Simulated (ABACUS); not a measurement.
**Run report: Cr, tune calculation (part 1 of 2)**

Cr (P-1, 1 atom in the cell), computed with Kohn-Sham DFT of a periodic cell, PBEsol, PseudoDojo NC SR 0.4.1 PBE standard, spin-polarised (ABACUS 3.10.1).

The structure derives from a Materials Project entry. It belongs to a series of runs on one base structure; here: mixing_ndim: 20.

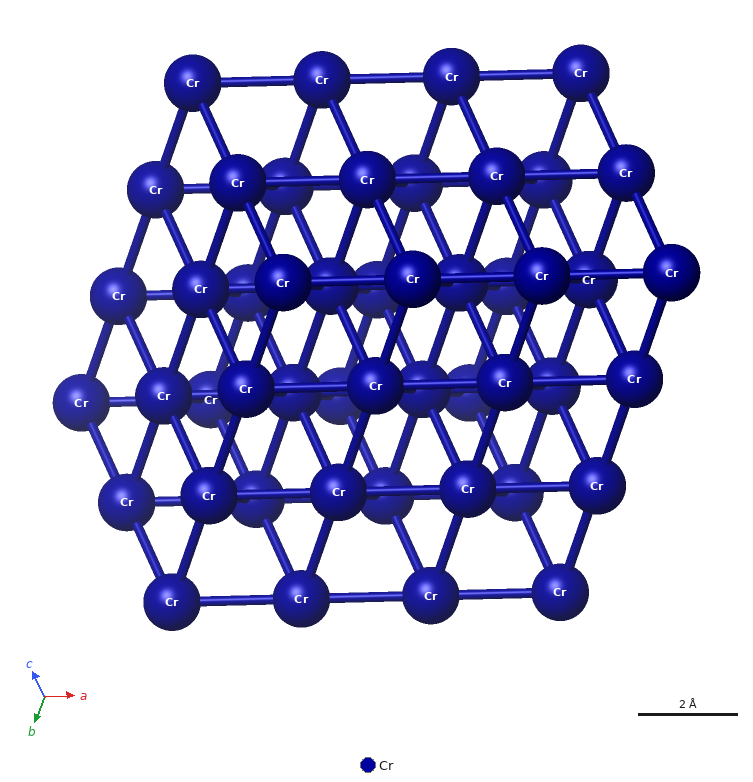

Fig. 1: The input geometry (ball-and-stick view of the cell of the calculation, repeated 3 × 3 × 2, seen at an oblique angle). An atom can appear more than once, as a periodic image.

**Input file**
```
INPUT_PARAMETERS
suffix              Cr
calculation         scf
basis_type          pw
pseudo_dir          ./
symmetry            1
dft_functional      pbesol
ecutwfc             95
pseudo_rcut         7
nspin               2
nbands              13
ks_solver           dav
smearing_method     fd
smearing_sigma      0.00734986
scf_thr             1e-08
scf_nmax            60
mixing_type         broyden
mixing_beta         0.4
cal_force           1
cal_stress          1
mixing_ndim         20
kpar                4
```

**File STRU**
```
ATOMIC_SPECIES
Cr 51.9961 Cr.upf

LATTICE_CONSTANT
1.8897261246

LATTICE_VECTORS
-1.5199410000 1.4920360000 1.5211000000
1.4797110000 -1.4766710000 1.4655060000
1.4962890000 1.4530190000 -1.5057350000

ATOMIC_POSITIONS
Direct

Cr
0.0
1
-0.0061490000 -0.0270370000 0.0015630000 1 1 1 mag 3
```

**File KPT**
```
K_POINTS
0
Gamma
8 8 8 0 0 0
```

Command:
```bash
OMP_NUM_THREADS=1 mpirun -np 4 abacus > log
```

**Log**
```
ABACUS v3.10.1

               Atomic-orbital Based Ab-initio Computation at UStc

 ------------------------------------------------------------------------------------

 READING GENERAL INFORMATION
                           global_out_dir = OUT.Cr/
                           global_in_card = INPUT
                               pseudo_dir = ./
                              orbital_dir =
                                    DSIZE = 4
                                    GSIZE = 1

 READING UNITCELL INFORMATION
                                    ntype = 1
                  lattice constant (Bohr) = 1.88973
              lattice constant (Angstrom) = 1

 READING ATOM TYPE 1
                               atom label = Cr
                      L=0, number of zeta = 1
                      L=1, number of zeta = 1
                      L=2, number of zeta = 1
             number of atom for this type = 1
               magnetization of element 1 = 3

                        TOTAL ATOM NUMBER = 1
DIRECT COORDINATES
    atom                   x                   y                   z     mag                  vx                  vy                  vz
taud_Cr1            0.9938510000        0.9729630000        0.0015630000  3.0000        0.0000000000        0.0000000000        0.0000000000

                          Volume (Bohr^3) = 88.2984
                             Volume (A^3) = 13.0845

 Lattice vectors: (Cartesian coordinate: in unit of a_0)
             -1.51994            +1.49204             +1.5211
             +1.47971            -1.47667            +1.46551
             +1.49629            +1.45302            -1.50574
 Reciprocal vectors: (Cartesian coordinate: in unit of 2 pi/a_0)
          +0.00718922           +0.337872           +0.333187
            +0.340617        +0.000964744           +0.339411
             +0.33878           +0.342258         +0.00280261
 The esolver type has been set to : ksdft_pw

                PAO radial cut off (Bohr) = 7

 Read in pseudopotential file is Cr.upf
                     pseudopotential type = NC
          exchange-correlation functional = PBE
                 nonlocal core correction = 1
                        valence electrons = 14
                                     lmax = 2
                           number of zeta = 4
                     number of projectors = 6
                           L of projector = 0
                           L of projector = 0
                           L of projector = 1
                           L of projector = 1
                           L of projector = 2
                           L of projector = 2
 XC functional updated to : pbesol
          exchange-correlation functional = PBESOL
     initial pseudo atomic orbital number = 10
 The readin total magnetization is 3

 SETUP THE ELECTRONS NUMBER
            electron number of element Cr = 14
      total electron number of element Cr = 14
            AUTOSET number of electrons:  = 14
                           occupied bands = 7
                                   NBANDS = 13
                                   NLOCAL = 9

%%%%%%%%%%%%%%%%%%%%%%%%%%%%%%%%%%%%%%%%%%%%%%%%%%%%%%%%%%%%%%%%%%%%%%%%%%%%%%%%%%%%%%%%%%%%%%%%%%%%%%%%%%
 Warning: the number of valence electrons in pseudopotential > 6 for Cr: [Ar] 3d5 4s1
 Pseudopotentials with additional electrons can yield (more) accurate outcomes, but may be less efficient.
 If you're confident that your chosen pseudopotential is appropriate, you can safely ignore this warning.
%%%%%%%%%%%%%%%%%%%%%%%%%%%%%%%%%%%%%%%%%%%%%%%%%%%%%%%%%%%%%%%%%%%%%%%%%%%%%%%%%%%%%%%%%%%%%%%%%%%%%%%%%%

 SETUP THE PLANE WAVE BASIS
 energy cutoff for charge/potential (unit:Ry) = 380
            fft grid for charge/potential = [ 32, 30, 32 ]
                        fft grid division = [ 1, 1, 1 ]
        big fft grid for charge/potential = [ 32, 30, 32 ]
                                     nbxx = 30720
                                     nrxx = 30720

 SETUP PLANE WAVES FOR CHARGE/POTENTIAL
                    number of plane waves = 11041
                         number of sticks = 679

 PARALLEL PW FOR CHARGE/POTENTIAL
     PROC   COLUMNS(POT)             PW
        1            679          11041
 --------------- sum -------------------
        1            679          11041
                            number of |g| = 5521
                                  max |g| = 34.3677
                                  min |g| = 0

----------- Double Check Mixing Parameters Begin ------------
mixing_type: broyden
mixing_beta: 0.4
mixing_gg0: 1
mixing_gg0_min: 0.1
mixing_beta_mag: 1.6
mixing_gg0_mag: 0
mixing_ndim: 20
----------- Double Check Mixing Parameters End ------------

 LATTICE VECTORS: (CARTESIAN COORDINATE: IN UNIT OF A0)
             -1.51994            +1.49204             +1.5211
             +1.47971            -1.47667            +1.46551
             +1.49629            +1.45302            -1.50574
                       right hand lattice = 1
                                   NORM_A = 2.61728
                                   NORM_B = 2.553
                                   NORM_C = 2.57243
                           ALPHA (DEGREE) = 109.001
                           BETA  (DEGREE) = 110.853
                           GAMMA (DEGREE) = 109.433

 The lattice vectors have been changed (STRU_SIMPLE.cif)

(for optimal symmetric configuration:)
                             BRAVAIS TYPE = 14
                     BRAVAIS LATTICE NAME = 14. Triclinic cell
                                    ibrav = 14
                                    IBRAV = 14
                                  BRAVAIS = TRICLINIC CELL
                       LATTICE CONSTANT A = 2.54347
                                B/A RATIO = 1.63301
                                C/A RATIO = 1.00375
                               COS(ALPHA) = 0.00171941
                                COS(BETA) = 0.332095
                               COS(GAMMA) = 0.809491
Original cell was already a primitive cell.
                        ROTATION MATRICES = 2
              PURE POINT GROUP OPERATIONS = 1
                   SPACE GROUP OPERATIONS = 2
                              POINT GROUP = C_1
                                       C2 = 0
                                       C3 = 0
                                       C4 = 0
                                       C6 = 0
                                       S1 = 0
                                       S3 = 0
                                       S4 = 0
                                       S6 = 0
               POINT GROUP IN SPACE GROUP = S_2

 SETUP K-POINTS
                                    nspin = 2
                   Input type of k points = Monkhorst-Pack(Gamma)
                                   nkstot = 512
                       right hand lattice = 1
(for reciprocal lattice: )
                             BRAVAIS TYPE = 14
                     BRAVAIS LATTICE NAME = 14. Triclinic cell
                                    ibrav = 14
                       right hand lattice = 1
(for k-lattice: )
                             BRAVAIS TYPE = 14
                     BRAVAIS LATTICE NAME = 14. Triclinic cell
                                    ibrav = 14
                       right hand lattice = 1
                        ROTATION MATRICES = 2
                               nkstot_ibz = 260
K-POINTS REDUCTION ACCORDING TO SYMMETRY
     IBZ    DIRECT_X    DIRECT_Y    DIRECT_Z  WEIGHT  ibz2bz
       1  0.00000000  0.00000000  0.00000000  0.0020       0
       2  0.12500000  0.00000000  0.00000000  0.0039       1
       3  0.25000000  0.00000000  0.00000000  0.0039       2
       4  0.37500000  0.00000000  0.00000000  0.0039       3
       5  0.50000000  0.00000000  0.00000000  0.0020       4
       6  0.00000000  0.12500000  0.00000000  0.0039       8
       7  0.12500000  0.12500000  0.00000000  0.0039       9
       8  0.25000000  0.12500000  0.00000000  0.0039      10
       9  0.37500000  0.12500000  0.00000000  0.0039      11
      10  0.50000000  0.12500000  0.00000000  0.0039      12
      11  0.37500000 -0.12500000  0.00000000  0.0039      13
      12  0.25000000 -0.12500000  0.00000000  0.0039      14
      13 -0.12500000  0.12500000  0.00000000  0.0039      15
      14  0.00000000  0.25000000  0.00000000  0.0039      16
      15  0.12500000  0.25000000  0.00000000  0.0039      17
      16  0.25000000  0.25000000  0.00000000  0.0039      18
      17  0.37500000  0.25000000  0.00000000  0.0039      19
      18  0.50000000  0.25000000  0.00000000  0.0039      20
      19  0.37500000 -0.25000000  0.00000000  0.0039      21
      20 -0.25000000  0.25000000  0.00000000  0.0039      22
      21 -0.12500000  0.25000000  0.00000000  0.0039      23
      22  0.00000000  0.37500000  0.00000000  0.0039      24
      23  0.12500000  0.37500000  0.00000000  0.0039      25
      24  0.25000000  0.37500000  0.00000000  0.0039      26
      25  0.37500000  0.37500000  0.00000000  0.0039      27
      26  0.50000000  0.37500000  0.00000000  0.0039      28
      27 -0.37500000  0.37500000  0.00000000  0.0039      29
      28 -0.25000000  0.37500000  0.00000000  0.0039      30
      29 -0.12500000  0.37500000  0.00000000  0.0039      31
      30  0.00000000  0.50000000  0.00000000  0.0020      32
[... 230 further k points ...]

                               nkstot now = 260
[... K-POINTS DIRECT COORDINATES: 260 rows ...]

           k-point number in this process = 65
       minimum distributed K point number = 65
[... stars of the k points ...]
                             nks(nspin=2) = 130
                          nkstot(nspin=2) = 520

[... K-POINTS CARTESIAN COORDINATES: 130 rows ...]

[... K-POINTS DIRECT COORDINATES: 130 rows ...]

 SETUP PLANE WAVES FOR WAVE FUNCTIONS
     energy cutoff for wavefunc (unit:Ry) = 95
              fft grid for wave functions = [ 32, 30, 32 ]
                    number of plane waves = 2049
                         number of sticks = 219

 PARALLEL PW FOR WAVE FUNCTIONS
     PROC   COLUMNS(POT)             PW
        1            219           2049
 --------------- sum -------------------
        1            219           2049

 SETUP NONLOCAL PSEUDOPOTENTIALS IN PLANE WAVE BASIS
 Cr non-local projectors:
 projector 1 L=0
 projector 2 L=0
 projector 3 L=1
 projector 4 L=1
 projector 5 L=2
 projector 6 L=2
      TOTAL NUMBER OF NONLOCAL PROJECTORS = 18

 Init Non-Local PseudoPotential table :
 Init Non-Local-Pseudopotential done.

                                     npwx = 1413

 Make real space PAO into reciprocal space.
       max mesh points in Pseudopotential = 701
     dq(describe PAO in reciprocal space) = 0.01
                                    max q = 1174

 number of pseudo atomic orbitals for Cr is 4
WARNING: norm of atomic wavefunction # 3 of atomic type Cr is 0.999147, renormalized
WARNING: norm of atomic wavefunction # 4 of atomic type Cr is 0.989759, renormalized

 -------------------------------------------
 SELF-CONSISTENT
 -------------------------------------------
                                 init_chg = atomic

 PW ALGORITHM --------------- ION=   1  ELEC=   1--------------------------------
          total magnetism (Bohr mag/cell) = 0.930307
       absolute magnetism (Bohr mag/cell) = 0.946491
                        nelec for spin up = 7.46515
                      nelec for spin down = 6.53485

 Density error is 0.605274305519
                          Error Threshold = 0.01
----------------------------------------------------------
     Energy           Rydberg                 eV
----------------------------------------------------------
 E_KohnSham     -177.5916297126      -2416.2580811970
 E_Harris       -184.8937337017      -2515.6083028379
 E_Fermi        1.4030062298         19.0888790547
----------------------------------------------------------

 PW ALGORITHM --------------- ION=   1  ELEC=   2--------------------------------
          total magnetism (Bohr mag/cell) = -0.0354004738389
       absolute magnetism (Bohr mag/cell) = 0.088704346607
                        nelec for spin up = 6.98229976308
                      nelec for spin down = 7.01770023692

 Density error is 0.0144285555087
                          Error Threshold = 0.00432338789657
----------------------------------------------------------
     Energy           Rydberg                 eV
----------------------------------------------------------
 E_KohnSham     -177.7283563708      -2418.1183428168
 E_Harris       -178.0788788943      -2422.8874464143
 E_Fermi        1.2448227151         16.9366819250
```
